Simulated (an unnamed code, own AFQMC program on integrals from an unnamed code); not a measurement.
# BH (triplet): quantum Monte Carlo beside coupled cluster at distance B1–H2 = 4.151 Å, cc-pVTZ, part 2 of 2

unnamed code, Gaussian basis, and an in-house AFQMC program on its integrals; all values are calculated; cc-pVTZ, frozen cores.

## Step 12: CCSDT(Q) on UHF

The input, in.yaml:

```yaml
crystal:
  periodic: [false, false, false]
  atoms:
    - {symbol: B, position_ang: [0.000000, 0.000000, 0.000000]}
    - {symbol: H, position_ang: [0.000000, 0.000000, 4.151000]}
basis:
  gaussian: {orbitals: cc-pVTZ}
magnetization: {spin_polarized: true, initial_magnetization: 2}
correlation: {method: ccsdt_q, electrons: outside_noble_gas}
```

Launch:

```sh
$ dft run in.yaml --threads 1 --pin off --events-out ev --progress --plain --max-ram 1382MiB
```

Log:

```text
Functional definition: HF
  name "HF"
  cite "Fock, Z. Phys. 61, 126 (1930) doi:10.1007/BF01340294"
  parent pbe
  exchange = exact_x
  correlation = 0
399 factors; integrals over basis functions are off by at most 1.1e-7 eV
mean field evaluation 1: about -680.6389 eV, gradient 5.6e0 eV
mean field evaluation 2: about -680.6395 eV, gradient 5.6e0 eV
mean field evaluation 4: about -681.1516 eV, gradient 2.9e-1 eV
mean field evaluation 8: about -681.1522 eV, gradient 2.3e-3 eV
mean field evaluation 16: about -681.1503 eV, gradient 2.9e-1 eV
mean field evaluation 32: about -678.6292 eV, gradient 4.3e0 eV
mean field evaluation 64: about -681.1522 eV, gradient 3.9e-6 eV
mean field evaluation 96: about -680.8839 eV, gradient 1.8e0 eV
mean field evaluation 128: about -681.1522 eV, gradient 9.2e-3 eV
mean field evaluation 160: about -666.6228 eV, gradient 3.8e-1 eV
mean field evaluation 192: about -681.1441 eV, gradient 3.0e-1 eV
mean field evaluation 224: about -678.9560 eV, gradient 9.9e-3 eV
mean field evaluation 256: about -678.9497 eV, gradient 4.2e-1 eV
mean field evaluation 288: about -678.9546 eV, gradient 2.0e-1 eV
mean field -681.15217140 eV, -25.0318805974 hartree, gradient 1.1e-6 eV, S^2 2.010414; 16 other end points of the search recorded, 0 dependent functions left out
determinant -681.15217140 eV, -25.0318805974 hartree, with singles and doubles -682.97321935 eV, -25.0988028753 hartree
determinant -681.14572165 eV, -25.0316435737 hartree, with singles and doubles -682.96736424 eV, -25.0985877038 hartree
determinant -678.95604552 eV, -24.9511744598 hartree, with singles and doubles -679.38856004 eV, -24.9670690752 hartree
determinant -678.95519434 eV, -24.9511431798 hartree, with singles and doubles -679.38618092 eV, -24.9669816443 hartree
determinant -681.15217140 eV, -25.0318805974 hartree, with singles and doubles -682.91494076 eV, -25.0966611764 hartree
determinant -681.14572165 eV, -25.0316435737 hartree, with singles and doubles -682.90895652 eV, -25.0964412598 hartree
1 core orbitals not correlated: weight in the atoms' cores, before any rotation towards them, 1.000 or more for the frozen orbitals, at most 0.000 for the correlated occupied ones
reference -681.15217140 eV, -25.0318805974 hartree; 3, 1 occupied and 40, 42 virtual orbitals, 399 factors
second order -1.20111623 eV of doubles, -0.00000000 eV of singles
cycle   1  -1.52031527 eV  change   -3.2e-1 eV  update   6.2e-2
cycle   2  -1.79606534 eV  change   -2.8e-1 eV  update   3.2e-2
cycle   3  -1.80673340 eV  change   -1.1e-2 eV  update   5.6e-3
cycle   4  -1.81208810 eV  change   -5.4e-3 eV  update   1.2e-3
cycle   5  -1.80985071 eV  change    2.2e-3 eV  update   3.2e-4
cycle   6  -1.81004603 eV  change   -2.0e-4 eV  update   8.0e-5
cycle   7  -1.81017092 eV  change   -1.2e-4 eV  update   3.0e-5
cycle   8  -1.81014545 eV  change    2.5e-5 eV  update   1.7e-5
cycle   9  -1.81012494 eV  change    2.1e-5 eV  update   1.1e-5
cycle  10  -1.81014453 eV  change   -2.0e-5 eV  update   8.3e-6
cycle  11  -1.81014030 eV  change    4.2e-6 eV  update   5.0e-6
cycle  12  -1.81013901 eV  change    1.3e-6 eV  update   2.8e-6
cycle  13  -1.81013863 eV  change    3.7e-7 eV  update   2.3e-6
cycle  14  -1.81013857 eV  change    6.7e-8 eV  update   1.5e-6
cycle  15  -1.81013854 eV  change    2.7e-8 eV  update   1.1e-6
cycle  16  -1.81013875 eV  change   -2.1e-7 eV  update   1.3e-6
cycle  17  -1.81013871 eV  change    3.7e-8 eV  update   1.4e-6
cycle  18  -1.81013870 eV  change    9.8e-9 eV  update   1.2e-6
cycle  19  -1.81013870 eV  change    4.8e-9 eV  update   7.8e-7
cycle  20  -1.81013869 eV  change    1.2e-8 eV  update   1.8e-7
perturbative correction -0.00000518 eV, -0.0000001905 hartree
Total energy: -682.96231527 eV, -25.0984021577 hartree
```

It took 7.5 s on 1 thread of Arm Neoverse V1, shared host.

From the report: ⟨S²⟩ of the determinant 2.010 (pure triplet: 2.00); correlation -1.8101 eV; T1 0.012; largest double amplitude 0.12.

## Step 13: Phaseless AFQMC, CISD trial on UHF

It reads the integrals that the CCSD(T) run on this determinant wrote.

Launch:

```sh
$ afqmc ham --method phaseless --trial cisd --walkers 60 --populations 1 --least-time 40 --time-step 0.005 --steps-per-block 50 --equilibration-blocks 40 --max-blocks 300 --target-error 0.00048 --factor-cut 1e-05 --start spin_pure --seed 3056 --release-times 0.24,0.51,0.99,1.62,2.4 --release-step 0.03 --release-every 4 --taylor-order 6
```

Log:

```text
orbitals 43  electrons 3 1  factors 240 of 241
reference energy -25.03187992 Eh
CCSD correlation -0.06478056 Eh in 10 cycles, weight of the determinant in the CISD state 0.9318
energy of the start -25.096641 Eh
 block  time / (1/Eh)  mean weight  energy / Eh
     1     0.250  0.9994  -25.096727
     2     0.500  1.0006  -25.096875
     3     0.750  1.0002  -25.097161
     4     1.000  0.9987  -25.097540
     5     1.250  1.0028  -25.097302
     6     1.500  0.9987  -25.097901
     7     1.750  0.9999  -25.097826
     8     2.000  1.0004  -25.097625
     9     2.250  1.0003  -25.097998
    10     2.500  1.0011  -25.098124
    11     2.750  1.0002  -25.097820
    16     4.000  1.0010  -25.097860
    21     5.250  0.9999  -25.097401
    26     6.500  1.0002  -25.097901
    31     7.750  1.0008  -25.097964
    36     9.000  1.0014  -25.098523
    41    10.250  1.0015  -25.097578
    46    11.500  0.9998  -25.097669
    51    12.750  1.0002  -25.098249
    56    14.000  1.0003  -25.097773
    61    15.250  0.9978  -25.097492
    66    16.500  0.9996  -25.099194
    71    17.750  1.0007  -25.098564
    76    19.000  1.0012  -25.098850
    81    20.250  1.0008  -25.098637
    86    21.500  0.9995  -25.097978
    91    22.750  1.0013  -25.097840
    96    24.000  0.9983  -25.098062
   101    25.250  0.9991  -25.099099
   106    26.500  0.9987  -25.097367
   111    27.750  1.0002  -25.098574
   116    29.000  0.9998  -25.097581
   121    30.250  1.0013  -25.098695
   126    31.500  0.9999  -25.098047
   131    32.750  0.9987  -25.097581
   136    34.000  0.9997  -25.098567
   141    35.250  0.9994  -25.098506
   146    36.500  0.9992  -25.098856
   151    37.750  1.0005  -25.098721
   156    39.000  0.9998  -25.099997
   161    40.250  1.0001  -25.097098
   166    41.500  1.0007  -25.097488
   171    42.750  0.9988  -25.097861
   176    44.000  0.9990  -25.098007
   181    45.250  0.9997  -25.097473
   186    46.500  0.9993  -25.098189
   191    47.750  1.0009  -25.098830
   196    49.000  0.9990  -25.098657
blocks merged  error / Eh  count
     1  0.000063  160
     2  0.000076  80
     4  0.000097  40
     8  0.000118  20
    16  0.000073  10
released: time / (1/Eh)  energy / Eh  error  mean overlap
  0.24  -25.098530  0.000146  0.9993
  0.51  -25.098564  0.000134  0.9854
  0.99  -25.098522  0.000115  0.9934
  1.62  -25.098426  0.000110  0.9922
  2.40  -25.098417  0.000156  1.0005
energy -25.098220 +/- 0.000118 Eh
```

Energy -682.9574 ± 0.0032 eV. Caveats: constraint bias not in the error.

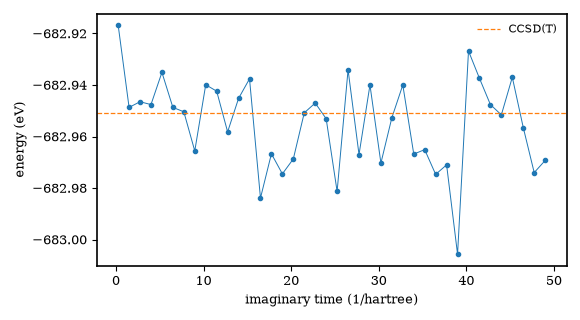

Block energies along the walk.

## Step 14: Phaseless AFQMC, single-determinant trial on UHF

It reads the integrals that the CCSD(T) run on this determinant wrote.

Launch:

```sh
$ afqmc ham --method phaseless --trial hf --walkers 120 --populations 1 --least-time 40 --time-step 0.005 --steps-per-block 20 --equilibration-blocks 160 --max-blocks 600 --target-error 0.00144 --factor-cut 1e-05 --start spin_pure --seed 2842 --taylor-order 6
```

Log:

```text
orbitals 43  electrons 3 1  factors 240 of 241
reference energy -25.03187992 Eh
CCSD correlation -0.06478056 Eh in 10 cycles, weight of the determinant in the CISD state 0.9318
energy of the start -25.031983 Eh
 block  time / (1/Eh)  mean weight  energy / Eh
     1     0.100  1.0000  -25.040662
     2     0.200  0.9997  -25.046622
     3     0.300  0.9997  -25.053037
     4     0.400  1.0001  -25.057630
     5     0.500  0.9998  -25.061644
     6     0.600  1.0005  -25.064339
     7     0.700  0.9997  -25.065513
     8     0.800  0.9995  -25.065351
     9     0.900  1.0001  -25.067179
    10     1.000  1.0001  -25.069193
    15     1.500  0.9997  -25.073781
    29     2.900  1.0002  -25.081400
    43     4.300  1.0002  -25.089738
    57     5.700  0.9990  -25.098278
    71     7.100  0.9986  -25.090525
    85     8.500  1.0001  -25.094326
    99     9.900  0.9993  -25.092466
   113    11.300  1.0000  -25.092915
   127    12.700  1.0008  -25.096441
   141    14.100  1.0014  -25.091958
   155    15.500  1.0001  -25.092741
   169    16.900  0.9995  -25.099420
   183    18.300  0.9992  -25.082780
   197    19.700  0.9996  -25.095761
   211    21.100  1.0003  -25.085025
   225    22.500  1.0019  -25.092942
   239    23.900  1.0007  -25.089556
   253    25.300  1.0002  -25.095937
   267    26.700  0.9980  -25.089334
   281    28.100  1.0016  -25.089051
   295    29.500  1.0000  -25.102348
   309    30.900  0.9991  -25.088685
   323    32.300  0.9992  -25.081511
   337    33.700  0.9999  -25.084253
   351    35.100  0.9998  -25.089373
   365    36.500  0.9994  -25.081315
   379    37.900  1.0008  -25.110251
   393    39.300  1.0003  -25.102107
   407    40.700  1.0003  -25.086689
   421    42.100  1.0008  -25.092152
   435    43.500  1.0020  -25.132171
   449    44.900  0.9997  -25.087289
   463    46.300  1.0007  -25.090680
   477    47.700  1.0001  -25.087922
   491    49.100  0.9983  -25.085771
   505    50.500  0.9986  -25.080947
   519    51.900  0.9997  -25.095755
   533    53.300  0.9997  -25.078780
   547    54.700  0.9995  -25.084243
blocks merged  error / Eh  count
     1  0.000403  400
     2  0.000536  200
     4  0.000703  100
     8  0.000843  50
    16  0.001061  25
    32  0.001314  12
energy -25.091346 +/- 0.001061 Eh
```

Hardware: 1 thread of Arm Neoverse V1, shared host.

Energy -682.7703 ± 0.0289 eV. The run doesn't count as converged. Caveats: constraint bias not in the error; error not settled. The error still grows with block length (0.0229 to 0.0358 eV), so the bar may be too small.

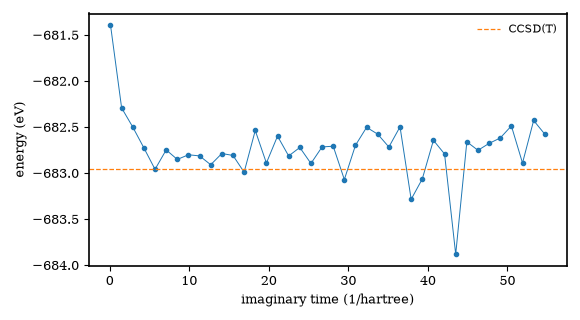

Block energies along the walk.

## Step 15: AFQMC on the ladder

The full CI on restricted orbitals is not used as the yardstick for these unrestricted rows.

On the UHF determinant, counted from CCSDT(Q) (a yardstick, not exact):

```csv
level,energy (eV),from CCSDT(Q) (meV),statistical error (meV)
HF,-681.1522,+1810.2,
MP2,-682.3533,+609.1,
CCSD,-682.9149,+47.4,
CCSD(T),-682.9508,+11.5,
CCSDT(Q),-682.9623,0.0,
"Phaseless AFQMC, CISD trial, step 0.005, 60 walkers",-682.9574,+4.9,3.2
```

The functionals' totals stand on their own zeros and serve differences with other points: PBE -683.269 eV; r2SCAN -684.002 eV; PBE0 -683.529 eV; B3LYP -684.799 eV; wB97M-V -684.199 eV; B2PLYP -683.931 eV.

## Step 16: Outcome

What follows sums up all 2 parts.

| quantity | value |
| --- | --- |
| CCSD(T) on UHF from CCSDT(Q) | +11.5 meV |
| Phaseless AFQMC, CISD trial on UHF from CCSDT(Q) | +4.9 ± 3.2 meV |

**Reading.** On UHF the phaseless walk with the CISD trial lies +4.9 meV from CCSDT(Q), within three error bars. Error bars are statistical and leave out the constraint, the time step and what remains of the start.
